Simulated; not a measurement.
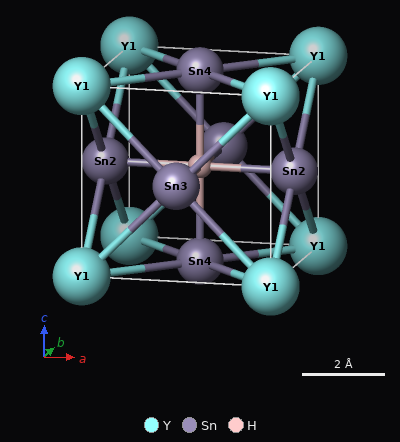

**Figure 1.** The structure as given in the input (ball-and-stick view of the cell of the calculation, seen slightly off an axis; atoms are numbered from 1 in the order of the input).

**Run report: YSn3H, single-point calculation**

YSn3H (Pm-3m, 5 atoms in the cell), computed with DFT, PBE, paw_fr, spin-orbit coupling.

The structure derives from an entry of the Crystallography Open Database. Figures and captions count atoms from 1; the log counts them from 0 in places.

### Input file
```yaml
crystal:
  lattice:
    - [4.7771974856, 0.0, 0.0]
    - [0.0, 4.7771974856, 0.0]
    - [0.0, 0.0, 4.7771974856]
  atoms:
    - { symbol: "Y", position: [0.0, 1.0, 1.0] }
    - { symbol: Sn, position: [1.0, 0.5, 0.5] }
    - { symbol: Sn, position: [0.5, 0.0, 0.5] }
    - { symbol: Sn, position: [0.5, 0.5, 1.0] }
    - { symbol: H, position: [0.5, 0.5, 0.5] }
basis:
  ecutwfc: 420
kpoints:
  mp_grid: { grid: [6, 6, 6] }
hamiltonian:
  xc: pbe
  pseudopotentials: { kind: paw_fr }
scf:
  occupations: { method: gaussian, width: 0.1 }
output:
  forces: true
  eigenvalues: true
  stress: true
magnetization:
  noncollinear: true
  spin_orbit: true
```

Command:
```bash
dft run input.yaml --threads 2 --pin off --max-ram 5120MiB --backend cpu --events-out ev --progress --plain --runs-dir out
```

### What the program printed
```
Engine: dft, x86_64-unknown-linux-gnu
Pseudopotentials: kind: paw_fr
Pseudopotential: Y, paw_fr, valence charge 11, recommended cutoff 420 eV (normal), Y.paw#standard-fr
Pseudopotential: Sn, paw_fr, valence charge 14, recommended cutoff 420 eV (normal), Sn.paw#standard-fr
Pseudopotential: H, paw_fr, valence charge 1, recommended cutoff 420 eV (normal), H.paw#standard-fr
Functional definition: PBE
  parameter kappa = 0.804
  parameter beta = 0.06672455060314922
  exchange = pbe_x(kappa = kappa, mu = beta*pi^2/3)
  correlation = pbe_c(beta = beta)
non-collinear run that drives no moment, with spin-orbit: no starting moment large enough to seed its density (crystal.atoms[].spin), no starting occupations that ask for one, no magnetisation constraint and no magnetic field, so the semilocal B_xc is pinned to zero
Crystal: 5 atoms, lattice volume = 109.023 Å³
Basis set: ecut = 420 eV, 2103 PW (Γ), exchange–correlation on 64×64×64 points (8 copies of the dense FFT grid, shifted against one another)
Bands: 66, of which v1, the nominal top of the filled ones, is band 54 counted from 1 (53 counted from 0)
Symmetry: 48 space group operations + 48 with time reversal
Magnetic group: BNS 221.93 (UNI 1595), of the structure as read, at distance tolerance 4.8e-5 Å
k-points: 20 of 216
Projection manifold: j_resolved (fully-relativistic pseudo-atomic orbitals)
Non-local potential: Y, projectors of the file, l = 0: 3, l = 1: 4, l = 2: 4, l = 3: 2
Non-local potential: Sn, projectors of the file, l = 0: 2, l = 1: 4, l = 2: 4, l = 3: 4
Non-local potential: H, projectors of the file, l = 0: 2, l = 1: 2
PAW form: soft (Blöchl's): semilocal exchange-correlation on the pseudo side does not see the compensation charge
PAW one-centre angular grid: Y, 590 points (default); XC on 64 Gauss nodes
PAW one-centre angular grid: Sn, 590 points (default); XC on 64 Gauss nodes
PAW one-centre angular grid: H, 110 points (default); XC on 64 Gauss nodes
Initial density: superposition of atomic densities (chi_scale 0.1, normalization cell, long waves kept (reshape's long-wave potential 0.00 eV rms))
Initial wavefunctions: pseudopotential atomic-orbital guess
Functional: x = pbe(κ = 0.804, μ = 0.2195149727645171), c = pbe(β = 0.06672455060314922)
SCF iter   1: F=—  HF=-21946.161768 eV  |F-HF|=—  |Δ(HF+E_count)|=         —  Δρ=3.51e-2  dr2=3.37e0  dr2_m=0.00e0 (ungated)  ethr=3.10e-3  |M|=0.00e0 ∫|m|=0.00e0 μB  |m|>n=0.0e0 m-floor=0.0e0 τ_xc=0.0e0  β_m=0.30  ⟨swp⟩=6.2  Hψ=2842  notcnv=0
preconditioner: auto → Kerker (q_TF=auto, 2.427 Å⁻¹)  [metal: Δε(μ)=0.029 eV  Ē_g=17.278 eV  σ=0.100 eV  W_gap=0.16  n_scr=26 (ndim 8)  ℏωp=25.6 eV  f_vac=0.000  D(μ)=2.30/eV (n_scr^D=18)]
spin=Noncollinear: Kerker preconditioning applied to the charge; magnetization (m_x, m_y, m_z) channels mix plain (no charge-response kernel on spin).
SCF iter   2: F=—  HF=-21945.667887 eV  |F-HF|=—  |Δ(HF+E_count)|=   4.94e-1  Δρ=2.45e-2  dr2=1.59e0  dr2_m=0.00e0 (ungated)  ethr=3.10e-3  |M|=0.00e0 ∫|m|=0.00e0 μB  |m|>n=0.0e0 m-floor=0.0e0 τ_xc=0.0e0  β_m=0.60  ⟨swp⟩=2.0  Hψ=822  notcnv=0  defer=104
SCF iter   3: F=—  HF=-21945.240820 eV  |F-HF|=—  |Δ(HF+E_count)|=   4.27e-1  Δρ=4.98e-3  dr2=5.93e-2  dr2_m=0.00e0 (ungated)  ethr=2.95e-3  |M|=0.00e0 ∫|m|=0.00e0 μB  |m|>n=0.0e0 m-floor=0.0e0 τ_xc=0.0e0  β_m=0.77  ⟨swp⟩=2.9  Hψ=911  notcnv=0  defer=104
SCF iter   4: F=—  HF=-21945.222320 eV  |F-HF|=—  |Δ(HF+E_count)|=   1.85e-2  Δρ=1.18e-3  dr2=2.80e-3  dr2_m=0.00e0 (ungated)  ethr=1.10e-4  |M|=0.00e0 ∫|m|=0.00e0 μB  |m|>n=0.0e0 m-floor=0.0e0 τ_xc=0.0e0  β_m=0.89  ⟨swp⟩=2.6  Hψ=985  notcnv=0  defer=94
SCF iter   5: F=—  HF=-21945.221449 eV  |F-HF|=—  |Δ(HF+E_count)|=   8.71e-4  Δρ=4.32e-4  dr2=2.93e-4  dr2_m=0.00e0 (ungated)  ethr=5.19e-6  |M|=0.00e0 ∫|m|=0.00e0 μB  |m|>n=0.0e0 m-floor=0.0e0 τ_xc=0.0e0  β_m=0.89  ⟨swp⟩=2.0  Hψ=1170  notcnv=0  defer=94
SCF iter   6: F=—  HF=-21945.221356 eV  |F-HF|=—  |Δ(HF+E_count)|=   9.26e-5  Δρ=1.43e-4  dr2=2.79e-5  dr2_m=0.00e0 (ungated)  ethr=5.43e-7  |M|=0.00e0 ∫|m|=0.00e0 μB  |m|>n=0.0e0 m-floor=0.0e0 τ_xc=0.0e0  β_m=0.95  ⟨swp⟩=2.0  Hψ=1068  notcnv=0  defer=94
SCF iter   7: F=—  HF=-21945.221416 eV  |F-HF|=—  |Δ(HF+E_count)|=   6.02e-5  Δρ=2.95e-5  dr2=1.11e-6  dr2_m=0.00e0 (ungated)  ethr=5.16e-8  |M|=0.00e0 ∫|m|=0.00e0 μB  |m|>n=0.0e0 m-floor=0.0e0 τ_xc=0.0e0  β_m=0.97  ⟨swp⟩=2.0  Hψ=777  notcnv=0  defer=94
SCF iter   8: F=-21945.221416 eV  HF=-21945.221416 eV  |F-HF|=1.58e-9  |Δ(HF+E_count)|=   1.95e-7  Δρ=6.24e-6  dr2=5.89e-8  dr2_m=0.00e0 (ungated)  ethr=1.85e-10  |M|=0.00e0 ∫|m|=0.00e0 μB  |m|>n=0.0e0 m-floor=0.0e0 τ_xc=0.0e0  ⟨swp⟩=13.2  Hψ=2864  notcnv=0
SCF 1 converged in 8 iterations: F = -21945.221416 eV  dr2 = 5.89e-8
  greatest PAW one-centre occupation: 0.993 electrons in one spin orbital (limit 2), on the Y atom at site 0 (counted from 0), in its partial waves of l = 0
```

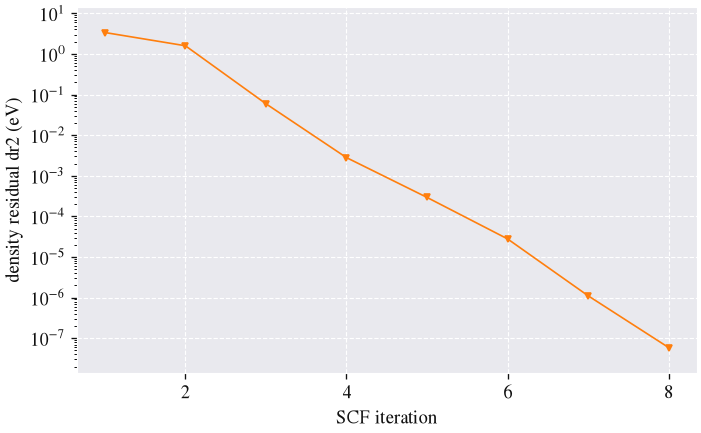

**Figure 2.** Convergence of the self-consistent field: density residual dr2 against the SCF iteration. The residual falls at every step.

```
SCF converged after 8 iterations
Magnetization: |M| = 0.0000 μB,  M = (+0.0000, +0.0000, +0.0000) μB
Absolute magnetization: 0.0000 μB (∫|m|)
  site 0: m = (+0.0000, +0.0000, +0.0000) μB, |m| = 0.0000 μB  (R = 1.39 Å)
  site 1: m = (+0.0000, +0.0000, +0.0000) μB, |m| = 0.0000 μB  (R = 0.99 Å)
  site 2: m = (+0.0000, +0.0000, +0.0000) μB, |m| = 0.0000 μB  (R = 0.99 Å)
  site 3: m = (+0.0000, +0.0000, +0.0000) μB, |m| = 0.0000 μB  (R = 0.99 Å)
  site 4: m = (+0.0000, +0.0000, +0.0000) μB, |m| = 0.0000 μB  (R = 0.99 Å)
Free energy (F): -21945.221416 eV
Harris-Foulkes:  -21945.221416 eV  (|F-HF|=1.58e-9)
Internal energy: -21945.210741 eV  (E = F + TS)
E sigma→0 (E₀):  -21945.216079 eV
Entropy (-TS):   -0.010675 eV (-2.135 meV/atom)
Fermi energy:    11.387757 eV
--- Per-component energies (eV) ---
  E_band       = -322.817895
  E_kinetic    = 878.513262
  E_local      = -3035.967731  (includes V_loc(G=0)·N_el)
  E_nonlocal   = -46.100689
  E_hartree    = 1749.304329
  E_xc         = -1332.265294
  E_vxc        = -500.958479  (∫ρ·V_xc dr)
  E_paw        = -15240.232798  (= ΣΔE_a)
  E_vpaw       = -1116.908413  (= ΣTr[D̂ρ^β])
  E_aug_tail   = -0.001076  (compensation charges beyond the density's cutoff)
  E_ewald      = -4918.460744
  E_smearing   = -0.010675  (= −TS)
  E_closure    = 0.000000  (closes the sum)
  Σ components = -21945.221416   (vs F -21945.221416, Δ=0.00e0)
--- Forces (eV/Å), atoms counted from 1 ---
  atom   1  Y     -0.00000000    -0.00000000     0.00000000
  atom   2  Sn    -0.00000000     0.00000000    -0.00000000
  atom   3  Sn     0.00000000     0.00000000    -0.00000000
  atom   4  Sn     0.00000000     0.00000000     0.00000000
  atom   5  H     -0.00000000    -0.00000000     0.00000000
  max |Σ_I F_I| component: 9.85e-29 eV/Å
--- Stress (GPa, compression-positive) ---
       -0.003779       0.000000       0.000000
        0.000000      -0.003779       0.000000
        0.000000       0.000000      -0.003779
  P = ⅓ Tr σ = -0.0038 GPa (-0.038 kbar)
--- Band table (eV; the first three rows and the last of 20) ---
  k-point 0: bands = ["-31.8938", "-31.8938", "-12.8722", "-12.8722", "-11.4325", "-11.4325", "-11.4325", "-11.4325", "-10.6837", "-10.6837", "-10.6837", "-10.6837", "-10.6589", "-10.6589", "-10.6119", "-10.6119", "-10.5882", "-10.5882", "-10.5882", "-10.5882", "-9.6608", "-9.6608", "-9.6608", "-9.6608", "-9.6516", "-9.6516", "-9.6450", "-9.6450", "-9.5627", "-9.5627", "-9.5627", "-9.5627", "-9.5251", "-9.5251", "-9.5251", "-9.5251", "-9.4935", "-9.4935", "0.3960", "0.3960", "6.1475", "6.1475", "6.1475", "6.1475", "8.2671", "8.2671", "8.2671", "8.2671", "8.4181", "8.4181", "8.8972", "8.8972", "12.7028", "12.7028", "12.7028", "12.7028", "12.7407", "12.7407", "13.1149", "13.1149", "13.1149", "13.1149", "13.2321", "13.2321", "13.2321", "13.2321"]
  k-point 1: bands = ["-31.8937", "-31.8937", "-12.8748", "-12.8748", "-11.4411", "-11.4411", "-11.4373", "-11.4373", "-10.6827", "-10.6827", "-10.6793", "-10.6793", "-10.6567", "-10.6567", "-10.6069", "-10.6069", "-10.5871", "-10.5871", "-10.5855", "-10.5855", "-9.6583", "-9.6583", "-9.6583", "-9.6583", "-9.6462", "-9.6462", "-9.6438", "-9.6438", "-9.5611", "-9.5611", "-9.5588", "-9.5588", "-9.5350", "-9.5350", "-9.5295", "-9.5295", "-9.4963", "-9.4963", "0.5749", "0.5749", "5.2231", "5.2231", "6.2676", "6.2676", "8.1972", "8.1972", "8.3399", "8.3399", "8.4751", "8.4751", "10.2338", "10.2338", "11.4793", "11.4793", "11.8228", "11.8228", "11.9776", "11.9776", "12.7498", "12.7498", "13.3181", "13.3181", "14.1934", "14.1934", "14.2920", "14.2920"]
  k-point 2: bands = ["-31.8935", "-31.8935", "-12.8799", "-12.8799", "-11.4580", "-11.4580", "-11.4467", "-11.4467", "-10.6806", "-10.6806", "-10.6693", "-10.6693", "-10.6540", "-10.6540", "-10.5979", "-10.5979", "-10.5840", "-10.5840", "-10.5799", "-10.5799", "-9.6568", "-9.6568", "-9.6563", "-9.6563", "-9.6367", "-9.6367", "-9.6266", "-9.6266", "-9.5625", "-9.5625", "-9.5577", "-9.5577", "-9.5477", "-9.5477", "-9.5394", "-9.5394", "-9.5032", "-9.5032", "1.0694", "1.0694", "3.8201", "3.8201", "6.5660", "6.5660", "8.4905", "8.4905", "8.5493", "8.5493", "8.7026", "8.7026", "10.1628", "10.1628", "11.1288", "11.1288", "11.3924", "11.3924", "11.4044", "11.4044", "12.8198", "12.8198", "13.2676", "13.2676", "13.8372", "13.8372", "14.0372", "14.0372"]
  k-point 19: bands = ["-31.8926", "-31.8926", "-12.8840", "-12.8840", "-11.4486", "-11.4486", "-11.4486", "-11.4486", "-10.6791", "-10.6791", "-10.6791", "-10.6791", "-10.6394", "-10.6394", "-10.6068", "-10.6068", "-10.6068", "-10.6068", "-10.5708", "-10.5708", "-9.6893", "-9.6893", "-9.6374", "-9.6374", "-9.6110", "-9.6110", "-9.6110", "-9.6110", "-9.5913", "-9.5913", "-9.5913", "-9.5913", "-9.5515", "-9.5515", "-9.5038", "-9.5038", "-9.5038", "-9.5038", "4.1139", "4.1139", "4.2237", "4.2237", "4.2265", "4.2265", "4.2265", "4.2265", "7.8592", "7.8592", "7.8592", "7.8592", "7.9669", "7.9669", "12.0338", "12.0338", "13.7647", "13.7647", "13.7647", "13.7647", "14.3678", "14.3678", "14.3678", "14.3678", "14.4253", "14.4253", "15.2222", "15.2222"]
```

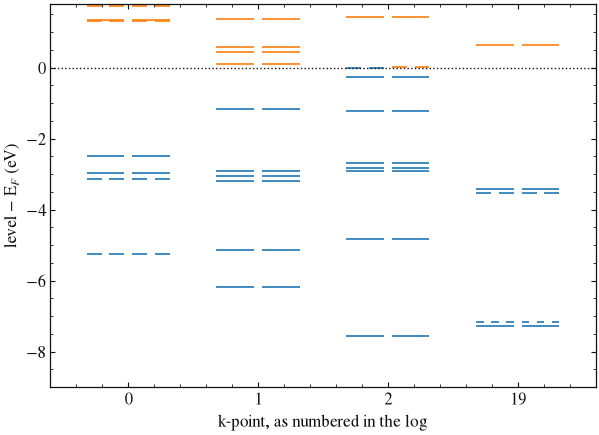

**Figure 3.** Kohn–Sham levels near the Fermi level (dotted) at the few k-points that the log prints; levels within 0.02 eV of each other stand side by side. The system is metallic on the full mesh.

### Key numbers

```json
{"quantity": "outcome", "value": "converged"}
{"quantity": "space group (tolerance 0.01 Å)", "value": "Pm-3m (221)"}
{"quantity": "electrons treated", "value": "54"}
{"quantity": "free energy", "value": "−21945.2214 eV"}
{"quantity": "Fermi energy", "value": "11.388 eV"}
{"quantity": "gap on the k-point mesh", "value": "none (metallic)"}
{"quantity": "net moment of the cell", "value": "0.00 μB"}
{"quantity": "integrated absolute moment", "value": "0.00 μB"}
{"quantity": "pressure", "value": "0.00 GPa"}
{"quantity": "largest force (length of the vector)", "value": "under 0.001 eV/Å"}
{"quantity": "hardware", "value": "2 threads of AMD EPYC (Zen 5), 16 GiB of memory available, shared host"}
{"quantity": "wall time", "value": "4 s (CPU time 7.7 s)"}
{"quantity": "peak memory", "value": "0.79 GiB"}
```

### Notes

Settings chosen away from the usual ones: hamiltonian.pseudopotentials set to {"kind": "paw_fr"}; magnetization set to {"noncollinear": true, "spin_orbit": true}.
